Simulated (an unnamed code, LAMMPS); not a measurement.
**Relaxing amorphous SiO2 (96 atoms)**

Wanted: the relaxed structure of amorphous SiO2 (96 atoms) and its electronic structure.

Method: Kohn-Sham DFT, PBE, PAW (set soft_2), plane waves, in the unnamed code.

**What experiment says.** The density of pristine, uncompressed silica glass was measured at room temperature as a reference for densified samples (“Siliceous zeolite-derived topology of amorphous silica”, 2023, PMC10710485): density 2.2 g/cm³. A silica glass plate was measured by high-energy x-ray diffraction at 20 K and the Si-O distance was taken from the first PDF peak (“Polyhedral units and network connectivity in calcium aluminosilicate glasses from high-energy x-ray diffraction”, 2000, arxiv:cond-mat/0007490): nearest Si–O distance 1.61 Å; number of O about Si 4. The nearest silicon-silicon distance in amorphous silica was obtained by fitting a symmetric peak to the measured radial distribution (as quoted in “New insights into the origin of the first sharp diffraction peak in amorphous silica from an analysis of chemical and radial ordering”, 2024, arxiv:2403.10632): nearest Si–Si distance 3.08 Å; nearest O–O distance 2.63 Å. The mean Si-O-Si angle was obtained by reanalysing earlier high-energy photon diffraction data in combination with published neutron diffraction data on silica glass (“Bond angle distribution in amorphous germania and silica”, 1996, arxiv:chem-ph/9603004): Si–O–Si angle 148.3 °.

**1. The structure**

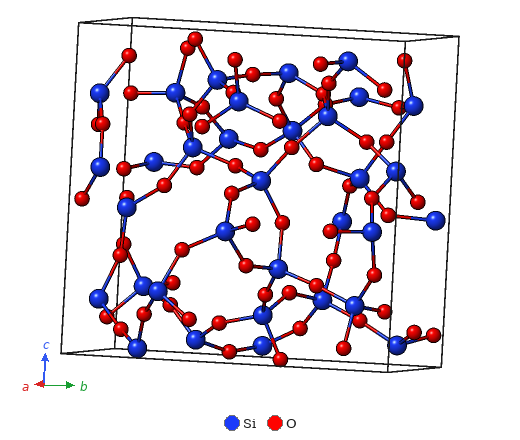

The cell as given, slightly off an axis (silicon blue, oxygen red). Some periodic images of atoms are drawn too.

The cell holds 96 atoms: 32 Si and 64 O. Its edges and angles: a = 11.322 Å, b = 11.322 Å, c = 11.322 Å, α = 90.0°, β = 90.0°, γ = 90.0°. 96 atoms (32 Si, 64 O) placed at random at 2.2 g/cm³, melted at 5000 K for 10 ps at fixed volume with the Morse and Coulomb pair potential with partial charges (Pedone, Malavasi, Menziani, Cormack and Segre, J. Phys. Chem. B 110, 11780 (2006)). Quenched from 5000 K to 300 K at 50 K/ps and fixed volume, held 5 ps, then minimised at fixed cell.

What the set-up can't give: The quench rate of 50 K/ps far exceeds what a furnace or splat quench reaches, so expect more defects and frozen-in strain than in a real sample. The network of bonds at the start is that of the classical potential that made the cell. Only the Γ point is sampled in the main run, in a cell whose shortest periodic width is 11 Å.

**2. How the cell was made**

A classical potential supplies the starting structure, since it reaches far longer times than DFT.

This step: classical MD, Morse and Coulomb pair potential with partial charges (Pedone, Malavasi, Menziani, Cormack and Segre, J. Phys. Chem. B 110, 11780 (2006)) (LAMMPS 22 Jul 2025 - Update 4).

Contents of in.lmp:

```
# melt-quench of Si32O64
units metal
atom_style charge
boundary p p p
region box block 0 11.3216 0 11.3216 0 11.3216
create_box 2 box
mass 1 28.0850   # Si
mass 2 15.9990   # O
create_atoms 1 random 32 39565 NULL overlap 1.5 maxtry 2000
create_atoms 2 random 64 39572 NULL overlap 1.5 maxtry 2000
pair_style hybrid/overlay pedone 5.5 coul/long 8.0
pair_coeff * * coul/long
pair_coeff 1 2 pedone 0.340554 2.006700 2.100000 1   # Si-O
pair_coeff 2 2 pedone 0.042395 1.379316 3.618701 22   # O-O
set type 1 charge 2.4
set type 2 charge -1.2
kspace_style pppm 1.0e-4
neigh_modify delay 0 every 1 check yes
thermo_style custom step time temp pe press density
thermo_modify norm yes
timestep 0.002
thermo 100
min_style cg
minimize 1e-4 1e-4 200 2000
reset_timestep 0
velocity all create 5000 39566 mom yes dist gaussian
fix lim all nve/limit 0.05
fix lan all langevin 5000 5000 0.2 39567 zero yes
thermo 500
run 1000 post no
unfix lim
unfix lan
thermo 833
fix md all nvt temp 5000 5000 0.2
run 5000 post no
unfix md
thermo 4700
fix md all nvt temp 5000 300 0.2
run 47000 post no
unfix md
thermo 1250
fix md all nvt temp 300 300 0.2
run 2500 post no
unfix md
thermo 100
min_style cg
minimize 0 1e-3 2000 20000
write_dump all custom glass.dump id type xs ys zs modify sort id
```

Run with:

```sh
> lmp -in in.lmp -log none -nocite
```

Numbers of over 12 decimals in the logs are rounded to 6 here.

The log of the run:

```text
LAMMPS (22 Jul 2025 - Update 4)
Created orthogonal box = (0 0 0) to (11.3216 11.3216 11.3216)
Created 32 atoms
Created 64 atoms
PPPM initialization ...
  G vector (1/distance) = 0.37884114
  grid = 12 12 12
  estimated relative force accuracy = 7.5710291e-05
   Step          Time           Temp          PotEng         Press         Density
         0   0              0             -5.4925968      318203.63      2.200023
        94   0.188          0             -17.494442     -5790.2925      2.200023
Minimization stats:
  Stopping criterion = energy tolerance
  Energy initial, next-to-last, final =
     -5.49259675357584  -17.4932732070418   -17.494441653702
  Force two-norm initial, final = 284.1778 1.7327212
  Iterations, force evaluations = 94 113
   Step          Time           Temp          PotEng         Press         Density
[... 12 lines left out ...]
[... 1 line left out ...]
   Step          Time           Temp          PotEng         Press         Density
[... 12 lines left out ...]
   Step          Time           Temp          PotEng         Press         Density
[... 2 lines left out ...]
     55000   110            357.75643     -17.717525     -33899.807      2.200023
     55500   111            350.67032     -17.710489     -29638.92       2.200023
   Step          Time           Temp          PotEng         Press         Density
     55500   111            350.67032     -17.710489     -29638.92       2.200023
     55518   111.036        350.67032     -17.754217     -32397.988      2.200023
Minimization stats:
  Stopping criterion = linesearch alpha is zero
  Energy initial, next-to-last, final =
     -17.7104888905079  -17.7542166892462  -17.7542166892462
  Force two-norm initial, final = 14.112965 0.31858957
  Iterations, force evaluations = 18 69
```

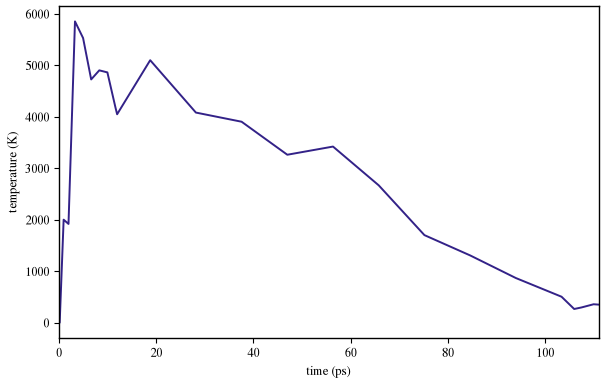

Temperature against time.

**3. Single point at the start**

A single point comes first, to see the forces before anything moves.

Contents of input.yaml:

```yaml
crystal:
  lattice:
    - [11.3216, 0.0, 0.0]
    - [0.0, 11.3216, 0.0]
    - [0.0, 0.0, 11.3216]
  atoms:
    - { symbol: Si, position: [0.18464, 0.6563, 0.1858] }
    - { symbol: Si, position: [0.91498, 0.27163, 0.20262] }
    - { symbol: Si, position: [0.44086, 0.55812, 0.87052] }
    - { symbol: Si, position: [0.00161, 0.08978, 0.56891] }
    - { symbol: Si, position: [0.62499, 0.52156, 0.54547] }
    - { symbol: Si, position: [0.8564, 0.90616, 0.41663] }
    - { symbol: Si, position: [0.24835, 0.76092, 0.56045] }
    - { symbol: Si, position: [0.63625, 0.58988, 0.28353] }
    - { symbol: Si, position: [0.82231, 0.79956, 0.92562] }
    - { symbol: Si, position: [0.81842, 0.04625, 0.78648] }
    - { symbol: Si, position: [0.28537, 0.19043, 0.788] }
    - { symbol: Si, position: [0.27987, 0.29165, 0.04761] }
    - { symbol: Si, position: [0.51323, 0.02701, 0.15978] }
    - { symbol: Si, position: [0.65387, 0.37634, 0.84313] }
    - { symbol: Si, position: [0.48391, 0.09296, 0.4392] }
    - { symbol: Si, position: [0.7116, 0.18516, 0.02235] }
    - { symbol: Si, position: [0.40958, 0.51348, 0.13595] }
    - { symbol: Si, position: [0.90614, 0.48616, 0.78782] }
    - { symbol: Si, position: [0.84328, 0.4561, 0.39271] }
    - { symbol: Si, position: [0.02525, 0.67758, 0.42173] }
    - { symbol: Si, position: [0.24183, 0.54672, 0.69252] }
    - { symbol: Si, position: [0.05144, 0.45908, 0.03489] }
    - { symbol: Si, position: [0.08447, 0.32812, 0.65334] }
    - { symbol: Si, position: [0.61611, 0.71278, 0.7518] }
    - { symbol: Si, position: [0.51047, 0.28873, 0.63193] }
    - { symbol: Si, position: [0.22313, 0.90932, 0.78783] }
    - { symbol: Si, position: [0.26268, 0.90417, 0.06456] }
    - { symbol: Si, position: [0.71802, 0.84257, 0.18758] }
    - { symbol: Si, position: [0.65192, 0.93595, 0.59797] }
    - { symbol: Si, position: [0.22751, 0.996, 0.44635] }
    - { symbol: Si, position: [0.03359, 0.71081, 0.80042] }
    - { symbol: Si, position: [0.14042, 0.10093, 0.19624] }
    - { symbol: O, position: [0.59383, 0.58839, 0.42232] }
    - { symbol: O, position: [0.78028, 0.12361, 0.90423] }
    - { symbol: O, position: [0.68006, 0.71659, 0.24085] }
    - { symbol: O, position: [0.08941, 0.84307, 0.77643] }
    - { symbol: O, position: [0.88588, 0.33382, 0.33102] }
    - { symbol: O, position: [0.59893, 0.91552, 0.17222] }
    - { symbol: O, position: [0.95041, 0.73681, 0.91587] }
    - { symbol: O, position: [0.16482, 0.25535, 0.74717] }
    - { symbol: O, position: [0.12648, 0.01955, 0.54635] }
    - { symbol: O, position: [0.52736, 0.42485, 0.58449] }
    - { symbol: O, position: [0.17559, 0.03916, 0.32058] }
    - { symbol: O, position: [0.16902, 0.37816, 0.01421] }
    - { symbol: O, position: [0.93141, 0.07848, 0.69734] }
    - { symbol: O, position: [0.97105, 0.38051, 0.12463] }
    - { symbol: O, position: [0.31396, 0.22528, 0.92531] }
    - { symbol: O, position: [0.49496, 0.67613, 0.81529] }
    - { symbol: O, position: [0.94177, 0.79278, 0.41355] }
    - { symbol: O, position: [0.23268, 0.20063, 0.14692] }
    - { symbol: O, position: [0.3857, 0.9742, 0.10969] }
    - { symbol: O, position: [0.71182, 0.03024, 0.68998] }
    - { symbol: O, position: [0.60313, 0.83374, 0.68046] }
    - { symbol: O, position: [0.15626, 0.99658, 0.0987] }
    - { symbol: O, position: [0.33683, 0.50743, 0.78864] }
    - { symbol: O, position: [0.25475, 0.04959, 0.77857] }
    - { symbol: O, position: [0.66989, 0.30472, 0.96255] }
    - { symbol: O, position: [0.93511, 0.61903, 0.73682] }
    - { symbol: O, position: [0.8357, 0.91784, 0.84607] }
    - { symbol: O, position: [0.77363, 0.44614, 0.81094] }
    - { symbol: O, position: [0.01646, 0.16956, 0.20851] }
    - { symbol: O, position: [0.26258, 0.85593, 0.45497] }
    - { symbol: O, position: [0.52146, 0.21025, 0.51268] }
    - { symbol: O, position: [0.49897, 0.08345, 0.29459] }
    - { symbol: O, position: [0.64302, 0.61222, 0.6522] }
    - { symbol: O, position: [0.75628, 0.88356, 0.51547] }
    - { symbol: O, position: [0.71808, 0.72764, 0.8535] }
    - { symbol: O, position: [0.92007, 0.0259, 0.46813] }
    - { symbol: O, position: [0.1018, 0.5792, 0.09507] }
    - { symbol: O, position: [0.27894, 0.84189, 0.67579] }
    - { symbol: O, position: [0.26246, 0.8806, 0.92362] }
    - { symbol: O, position: [0.94616, 0.55502, 0.42177] }
    - { symbol: O, position: [0.30324, 0.63499, 0.59689] }
    - { symbol: O, position: [0.39215, 0.23946, 0.70183] }
    - { symbol: O, position: [0.17144, 0.4415, 0.6286] }
    - { symbol: O, position: [0.75127, 0.4545, 0.50592] }
    - { symbol: O, position: [0.0411, 0.22815, 0.56036] }
    - { symbol: O, position: [0.97898, 0.47982, 0.91482] }
    [... 12 atom lines left out ...]
    - { symbol: O, position: [0.30065, 0.57329, 0.20587] }
    - { symbol: O, position: [0.14997, 0.62804, 0.77575] }
    - { symbol: O, position: [0.37881, 0.37663, 0.10427] }
    - { symbol: O, position: [0.1096, 0.67186, 0.30554] }
    - { symbol: O, position: [0.3459, 0.06919, 0.46526] }
    - { symbol: O, position: [0.97012, 0.38899, 0.70769] }
kpoints:
  mp_grid: { grid: [1, 1, 1] }
hamiltonian:
  xc: pbe
scf:
  occupations: { method: fermi_dirac, width: 0.025 }
output:
  forces: true
```

Run with:

```sh
> dft run input.yaml --threads 4 --pin off --max-ram 8192MiB --backend cpu --events-out ev --progress --plain --runs-dir out
```

The log of the run:

```text
Engine: dft, aarch64-unknown-linux-gnu
Pseudopotentials: kind: paw
Pseudopotential: Si, paw, valence charge 4, recommended cutoff 420 eV (normal), Si.paw
Pseudopotential: O, paw, valence charge 6, recommended cutoff 420 eV (normal), O.paw
[... 5 lines on functional and potentials left out ...]
Crystal: 96 atoms, lattice volume = 1451.187 Å³
Basis set: ecut = 420 eV, 28353 PW (Γ), exchange–correlation on 160×160×160 points (8 copies of the dense FFT grid, shifted against one another)
Bands: 352, of which v1, the nominal top of the filled ones, is band 256 counted from 1 (255 counted from 0)
Symmetry: 1 space group operations
Space group: P1 (ITA 1), of the structure as read, at distance tolerance 1.1e-4 Å
k-points: 1
[... 5 lines on functional and potentials left out ...]
Initial density: superposition of atomic densities (neutral atoms: chi_scale 0, normalization atom), corrected by the library's trained network
Initial wavefunctions: pseudopotential atomic-orbital guess
Functional: x = pbe(κ = 0.804, μ = 0.219515), c = pbe(β = 0.066725)
SCF iter   1: F=—  HF=-56759.723381 eV  |F-HF|=—  |Δ(HF+E_count)|=         —  Δρ=1.89e-3  dr2=4.62e-2  ethr=1.77e-3  ⟨swp⟩=7.0  Hψ=1732  notcnv=0  defer=54
preconditioner: auto → Resta (q_TF=auto, 2.293 Å⁻¹)  ε∞=2.9  [insulator: Δε(μ)=4.599 eV  Ē_g=16.191 eV  σ=0.025 eV  W_gap=1.00  n_scr=304 (ndim 8)  ℏωp=22.1 eV  f_vac=0.244  D(μ)=0.00/eV (n_scr^D=0)  ε∞_Penn≈2.9]
SCF iter   2: F=—  HF=-56759.721321 eV  |F-HF|=—  |Δ(HF+E_count)|=   2.06e-3  Δρ=8.95e-4  dr2=9.59e-3  ethr=9.03e-6  ⟨swp⟩=2.0  Hψ=604  notcnv=0  defer=89
SCF iter   3: F=—  HF=-56759.724637 eV  |F-HF|=—  |Δ(HF+E_count)|=   3.32e-3  Δρ=3.52e-4  dr2=2.22e-3  ethr=1.87e-6  ⟨swp⟩=3.0  Hψ=459  notcnv=0  defer=34
automatic band count: iteration 3 solves 297 bands in place of 352: the levels show a gap, and the empty bands left out lie too high to hold charge; the band table lists the bands solved (type scf.n_extra_bands for more)
SCF iter   4: F=—  HF=-56759.724637 eV  |F-HF|=—  |Δ(HF+E_count)|=   8.39e-7  Δρ=9.92e-5  dr2=1.99e-4  ethr=4.34e-7  ⟨swp⟩=2.0  Hψ=455  notcnv=0  defer=34
SCF iter   5: F=—  HF=-56759.724619 eV  |F-HF|=—  |Δ(HF+E_count)|=   1.89e-5  Δρ=6.29e-5  dr2=4.52e-5  ethr=3.89e-8  ⟨swp⟩=2.0  Hψ=456  notcnv=0  defer=34
SCF iter   6: F=—  HF=-56759.722796 eV  |F-HF|=—  |Δ(HF+E_count)|=   1.82e-3  Δρ=1.54e-5  dr2=3.40e-6  ethr=8.83e-9  ⟨swp⟩=2.0  Hψ=541  notcnv=0  defer=34
SCF iter   7: F=—  HF=-56759.722796 eV  |F-HF|=—  |Δ(HF+E_count)|=   1.98e-7  Δρ=4.89e-6  dr2=3.69e-7  ethr=6.65e-10  ⟨swp⟩=2.0  Hψ=469  notcnv=0  defer=34
SCF iter   8: F=—  HF=-56759.722796 eV  |F-HF|=—  |Δ(HF+E_count)|=   1.09e-7  Δρ=3.33e-6  dr2=1.25e-7  ethr=1.95e-11  ⟨swp⟩=4.0  Hψ=1005  notcnv=0
SCF iter   9: F=-56759.722796 eV  HF=-56759.722796 eV  |F-HF|=6.43e-9  |Δ(HF+E_count)|=   4.61e-8  Δρ=5.98e-7  dr2=5.89e-9  ethr=1.95e-11  ⟨swp⟩=4.0  Hψ=1000  notcnv=0
SCF 1 converged in 9 iterations: F = -56759.722796 eV  dr2 = 5.89e-9
  greatest PAW one-centre occupation: 0.865 electrons in one spin orbital (limit 2), on the O atom at site 56 (counted from 0), in its partial waves of l = 0
SCF converged after 9 iterations
Free energy (F): -56759.722796 eV
Harris-Foulkes:  -56759.722796 eV  (|F-HF|=6.43e-9)
Internal energy: -56759.722796 eV  (E = F + TS)
E sigma→0 (E₀):  -56759.722796 eV
Fermi energy:    3.718227 eV
--- Per-component energies (eV) ---
  E_band       = -2969.030605
  E_kinetic    = 12846.683113
  E_local      = -40202.397107  (includes V_loc(G=0)·N_el)
  E_nonlocal   = 3831.365694
  E_hartree    = 15285.056698
  E_xc         = -6519.490245
  E_vxc        = -7565.730112  (∫ρ·V_xc dr)
  E_paw        = -26597.966851  (= ΣΔE_a)
  E_vpaw       = -2449.234056  (= ΣTr[D̂ρ^β])
  E_aug_tail   = 0.165299  (compensation charges beyond the density's cutoff)
  E_ewald      = -15403.139396
  E_smearing   = -0.000000  (= −TS)
  E_closure    = -0.000000  (closes the sum)
  Σ components = -56759.722796   (vs F -56759.722796, Δ=0.00e0)
--- Forces (eV/Å), atoms counted from 1 ---
  atom   1  Si    -0.19455382    -0.87850151    -0.67645817
  atom   2  Si     0.81180253     1.21143531    -1.26005341
  atom   3  Si     0.84725828    -0.50115268    -0.26558650
  atom   4  Si    -0.32766953    -0.77778847     0.43369117
  atom   5  Si     1.19173185    -0.57865754    -1.28730829
  atom   6  Si    -0.20722584    -0.18050269     0.91588330
  atom   7  Si    -2.26964238     0.16359449     0.64865276
  atom   8  Si     0.81187874    -0.63724481     1.65211103
  atom   9  Si    -0.54102177     0.44431025    -1.46921691
  atom  10  Si    -0.57117776    -0.82709408    -0.22283319
  atom  11  Si    -0.19095947     0.54619415    -0.15772092
  atom  12  Si    -2.06554171     0.77800246    -0.22172463
  atom  13  Si     0.16130374    -0.10393908     0.22755747
  atom  14  Si    -0.55832008    -0.18512376    -1.13802924
[...]
atom  95  O      0.30868580     0.71251395     0.49975716
  atom  96  O     -0.84407961    -0.68446954    -0.53863934
  max |Σ_I F_I| component: 4.32e-5 eV/Å
```

Run time: 14 s. Hardware: 4 threads of Arm Neoverse V1, shared host; peak memory 1.7 GiB; 51 s of CPU time.

The run gave:

```yaml
free_energy: -56759.7228 eV
free_energy_per_atom: -591.2471 eV/atom
scf_cycles: 9
r_m_s_force_component: 0.6576 eV/Å
longest_force: 2.497 eV/Å
fermi_energy: 3.718 eV
```

The r.m.s. force component of 0.66 eV/Å sets the starting point.

Length of the force by element:

```tsv
element	coordination	atoms	mean length of the force (eV/Å)	spread	least	most
O	all	64	0.839	0.383	0.163	1.87
Si	all	32	1.34	0.62	0.298	2.50
```

(Part 1 of 4 ends here.)

[Logs are printed without paths, hosts, clocks, repeated set-up lines and the standing remarks that a program may print on its own settings, such as how far it seeks lower states.]

[Hosts, paths, dates, database ids (printed as entryN), source tags and the programs' standing remarks are cut or masked in the printed files.]
